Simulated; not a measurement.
# Charge state +1 of C_N in AlN (P6_3mc), part 2 of 2

Wanted: the geometry of C_N at charge +1 in AlN (P6_3mc), and the states that it brings. We take a cell of 72 host atoms with 1 N taken out and 1 C put in.

Plane-wave PAW DFT, r2SCAN; relaxation and single points of a defect supercell at fixed charge in a uniform background.

So far: The starting structure; Relaxation, r2SCAN.

**3. Levels and charges at this geometry**

Level of this step: plane-wave PAW DFT, r2SCAN; single point of a charged defect supercell on the structure relaxed with r2SCAN; PAW set soft_1.

Defect states can disperse in a cell of this size, so the energy is taken again at a 2×2×2 shifted mesh, on the relaxed structure. This run also reports how far each state near the gap is spread.

The sampling is now a 2×2×2 shifted mesh.

qp1.point/input.yaml

```yaml
crystal:
  checkpoint: "../qp1.relax.run"
  host: checkpoint
total_charge: 1
basis:
  ecutwfc: 500
  xc_grid: 2
hamiltonian:
  xc: r2scan
  pseudopotentials: { kind: paw, paw: { folder: soft_1 } }
kpoints:
  mp_grid: { grid: [2, 2, 2], shift: [0.5, 0.5, 0.5] }
scf:
  occupations: { method: fermi_dirac, width: 0.01 }
  max_iter: 80
output:
  forces: true
  eigenvalues: true
  charged_corrections:
    epsilon: [4.49, 4.49, 4.72]
    static_epsilon: [8.15, 8.15, 9.65]
    defect_position: [0.555556, 0.444444, 0.440398]
  eigenstates: { localisation: true }
  populations: true
  band_densities: [{ bands: [v1, v1] }, { bands: [c1, c1] }]
  write_density: true
  write_potential: true
  volumetric_format: npy
checkpoint:
  read: "../qp1.relax.run"
  write: "../qp1.point.run"
  compress: false
  write_wavefunctions: false
  write_every: 100000
```

Run with:

```bash
$ dft run input.yaml --threads 4 --pin off --max-ram 7536MiB --backend cpu --events-out ev --progress --plain --runs-dir out
```

Numbers of over 12 decimals in the logs are rounded to 6 here.

The log of the run:

```text
[...]
crystal.checkpoint: the structure is that of <dir>, a `relax` run, at its step 10: its result, under r2scan at a charge of 1 e; 72 atoms read, 0 with a starting moment; crystal.structure_sha256 for this input is
[...]
Crystal: 72 atoms, lattice volume = 748.907 Å³
Basis set: ecut = 500 eV, 18913 PW (Γ), exchange–correlation on 144×144×150 points (8 copies of the dense FFT grid, shifted against one another)
Bands: 215, of which v1, the nominal top of the filled ones, is band 143 counted from 1 (142 counted from 0)
Symmetry: 1 space group operations
[...]
k-points: 4 of 8 (time reversal used)
[...]
Stability of the state it starts from, as read at its close in the unpolarized treatment: not read negative (Ritz values of 1 − χ₀K, real part plus size of imaginary part, from 1.1 to 1.7, by its mixing steps under no symmetry)
[...]
SCF iter   7: F=-33294.130463 eV  HF=-33294.130463 eV  |F-HF|=1.43e-8  |Δ(HF+E_count)|=   1.54e-7  Δρ=2.83e-6  dr2=4.66e-8  dr2_τ=7.01e-9  ethr=3.50e-11  ⟨swp⟩=9.5  Hψ=5298  notcnv=0
SCF 1 converged in 7 iterations: F = -33294.130463 eV  dr2 = 4.66e-8
[...]
SCF converged after 7 iterations
Free energy (F): -33294.130463 eV
[...]
Internal energy: -33294.130463 eV  (E = F + TS)
E sigma→0 (E₀):  -33294.130463 eV
Entropy (-TS):   -0.000000 eV (-0.000 meV/atom)
Fermi energy:    7.223106 eV
[...]
--- Forces (eV/Å), atoms counted from 1 ---
  atom   1  Al     0.02188362    -0.02372435    -0.01507723
  atom   2  Al    -0.03106640     0.01138780    -0.01786390
  [... 23 atoms left out ...]
  atom  26  Al    -0.03669135     0.02246253    -0.00051236
  [... 1 atom left out ...]
  atom  28  N     -0.01746116     0.04685305     0.01800837
  [... 3 atoms left out ...]
  atom  32  N     -0.01805661     0.03158709     0.04853384
  atom  33  Al     0.04407842    -0.00618328    -0.04089251
  atom  34  Al    -0.04465017     0.03349162    -0.03250607
  atom  35  C      0.02604323    -0.03479821     0.03387226
  atom  36  N     -0.04371766     0.01068262     0.02728094
  atom  37  Al     0.04242899    -0.03546955    -0.01705187
  [... 20 atoms left out ...]
  atom  58  Al    -0.02008209     0.03196294    -0.01097847
  [... 1 atom left out ...]
  atom  60  N     -0.06431692    -0.01762529    -0.00121976
  [... 12 atoms left out ...]
  max |Σ_I F_I| component: 2.89e-2 eV/Å
[...]
F Makov-Payne    = n/a  (the rows are of the electrons' constant alone; dft place-levels tells what screens the charge)
[...]
--- Band table (eV) ---
[...]
[... further k-points left out ...]
--- Löwdin populations: 72 sites ---
  site symbol       q [e]
     0     Al      1.8489
     1     Al      1.8436
  [... 23 atoms left out ...]
    25     Al      1.9060
  [... 1 atom left out ...]
    27      N      6.0330
  [... 3 atoms left out ...]
    31      N      6.0086
    32     Al      1.8524
    33     Al      1.9059
    34      C      4.8300
    35      N      6.0303
    36     Al      1.8462
  [... 20 atoms left out ...]
    57     Al      1.9056
  [... 1 atom left out ...]
    59      N      6.0303
  [... 12 atoms left out ...]
  spilling = 0.008287 (of n_electrons = 286.000000)
--- Band densities, each state counted as filled ---
  window                                       electrons  max residual (eV)  cut levels
  bands: [v1, v1]                               2.000000             3.4e-9           0
  bands: [c1, c1]                               2.000000             8.7e-5           0
```

Run time: 54 s. Hardware: 4 threads of AMD EPYC 7R13 (Zen 3), shared host; peak memory 4 GiB.

Under r2SCAN at a 2×2×2 shifted mesh the largest force component on this structure is 0.06 eV/Å.

States next to the filling edge at the first k-point, on the run's own zero (eigenstates.tsv). The participation number counts the atoms that a state is spread over, of 72; bands count from 0.

```csv
spin,band,energy (eV),occupation,participation,largest share on,share
both,137,6.370,2.00,42.7,N39,0.05
both,138,6.443,2.00,40.5,N23,0.05
both,139,6.538,2.00,38.4,N12,0.05
both,140,6.622,2.00,36.2,N51,0.06
both,141,6.824,2.00,8.0,C35,0.33
both,142,6.964,2.00,6.3,C35,0.37
both,143,7.403,0.00,4.8,C35,0.43
both,144,12.825,0.00,65.1,N39,0.03
both,145,12.885,0.00,67.2,Al30,0.02
both,146,13.059,0.00,68.2,N48,0.02
both,147,13.148,0.00,66.7,Al14,0.03
```

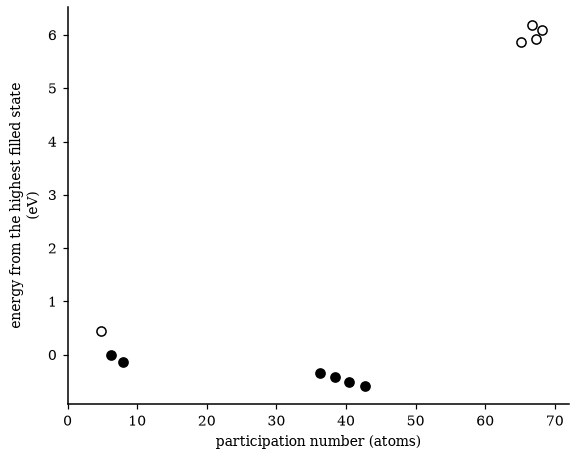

States next to the filling edge at the first k-point: energy against spread. Filled marks are occupied, open marks empty.

Under r2SCAN at the first k-point of a 2×2×2 shifted mesh, the highest filled state is spread over 6 of 72 atoms, and the lowest empty one, 0.44 eV above it, is spread over 5 of 72 atoms.

Valence electrons by atom (Löwdin), nearest atoms first, with the excess over far atoms of the same element, which can also hold differences between inequivalent host sites (the log counts sites from 0):

```csv
atom,distance from the centre (Å),electrons,excess
C35,0.21,4.830,-
Al26,1.99,1.906,0.050
Al34,1.99,1.906,0.050
Al58,1.99,1.906,0.050
Al33,2.12,1.852,-0.003
N36,3.06,6.030,-0.030
N60,3.06,6.030,-0.030
N28,3.07,6.033,-0.027
```

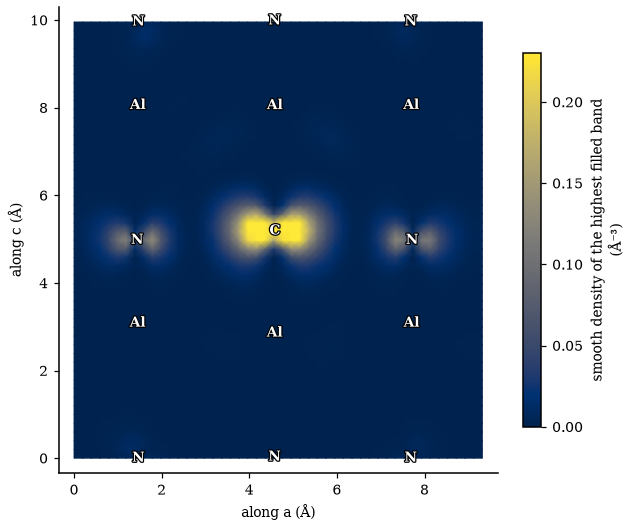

Smooth density of the highest filled band in the ac plane at fractional y = 0.444, through the centre, with atoms of Al and N and C within 0.45 Å of it.

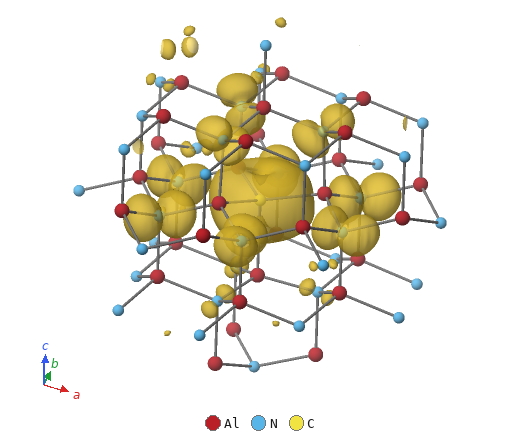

Surface of smooth density of the highest filled band = 0.012 Å⁻³, which holds about 70 % of the integral of its size. Atoms within 5.5 Å of the centre are drawn.

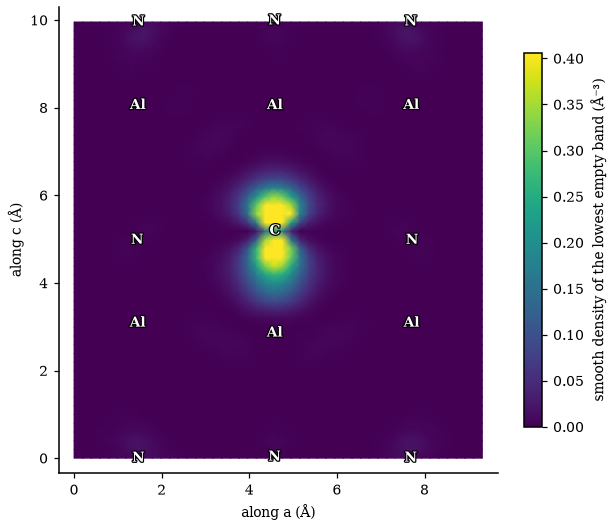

Smooth density of the lowest empty band in the ac plane at fractional y = 0.444, through the centre, with atoms of Al and N and C within 0.45 Å of it.

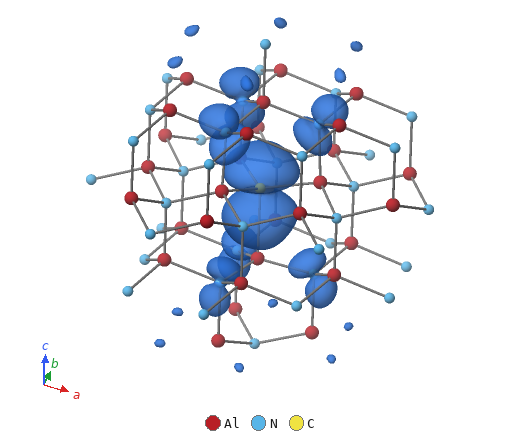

Surface of smooth density of the lowest empty band = 0.018 Å⁻³, which holds about 70 % of the integral of its size. Atoms within 5.5 Å of the centre are drawn.

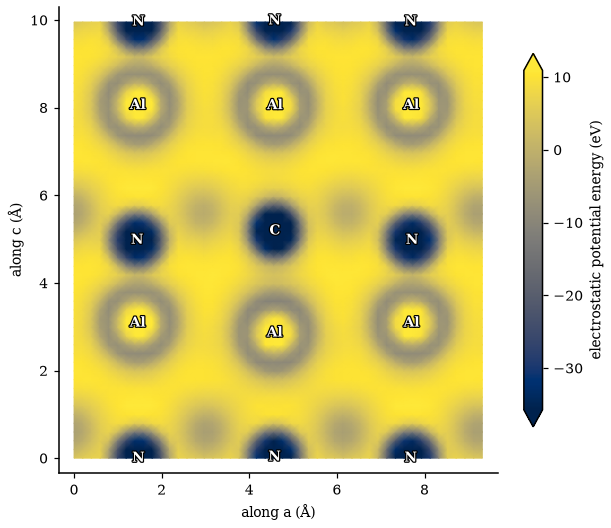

Electrostatic potential energy in the ac plane at fractional y = 0.444, through the centre, with atoms of Al and N and C within 0.45 Å of it. With pseudopotentials it is smooth inside the atoms' cores, unlike the true potential.

From the caveats of place-levels on the r2SCAN run of this state at a 2×2×2 shifted mesh, each cut to its opening words:

- charge +1: it parts from the run at its places by a charge that spreads by about 1.8 Å along one vector (1.7 Å or more is wide), by the spins about the atoms, where the [...]

**4. What came out**

- charge: +1
- total moment: none, the run has no spin polarisation
- energy over the lowest state of this charge, uncorrected: 0.46 eV
- energy gained in the first finished relaxation of this state as set up: 2.45 eV, from the randomly displaced start
- largest displacement from the ideal sites: 0.22 Å
- neighbours of C35: Al 1.93, Al 1.94, Al 1.94, Al 2.32, Al 2.87, N 2.91, N 2.92, N 2.92 Å
- correction by place-levels, image charge and alignment (r2SCAN): 0.23 eV
- move of C35 off its site: 0.21 Å
- highest filled state at the first k-point: spread over 6 of 72 atoms
- lowest empty state at the first k-point: 0.44 eV above it, spread over 5 of 72 atoms

**Reading.** At charge +1 the cell relaxes by 2.45 eV from its start (a figure that depends in part on that start) in its first finished relaxation; after the last one (r2SCAN) atoms stand up to 0.22 Å from the ideal sites; at the first k-point the highest filled state is spread over 6 of 72 atoms and the lowest empty one lies 0.44 eV above it. place-levels (r2SCAN) holds charge +1 at 2 μB (lowest) and 0 μB (0.45 eV over the lowest), and puts (+1/0) at 0.21 eV above the valence top, with a gap of 4.88 eV. Another run of this charge, with another spin or start, lies 0.46 eV lower under r2SCAN at a 2×2×2 shifted mesh, so this is not the ground state. The energy fell by 2.449 eV from the randomly displaced start; against the sites as typed, Al33 ends farthest off, by 0.22 Å. What this leaves open: r2SCAN makes the gap too small and tends to spread out bound carriers.

[Logs are printed without paths, hosts, clocks, repeated set-up lines and the standing remarks that a program may print on its own settings, such as how far it seeks lower states.]

[Hosts, paths, dates, database ids (printed as entryN), source tags and the programs' standing remarks are cut or masked in the printed files.]

[A defect's name tells the site on which it was built; relaxed atoms can leave that site.]

[For some hosts the program warned that the k-mesh of the response run may be too coarse for force constants and the static dielectric constant; such warnings are not shown here.]
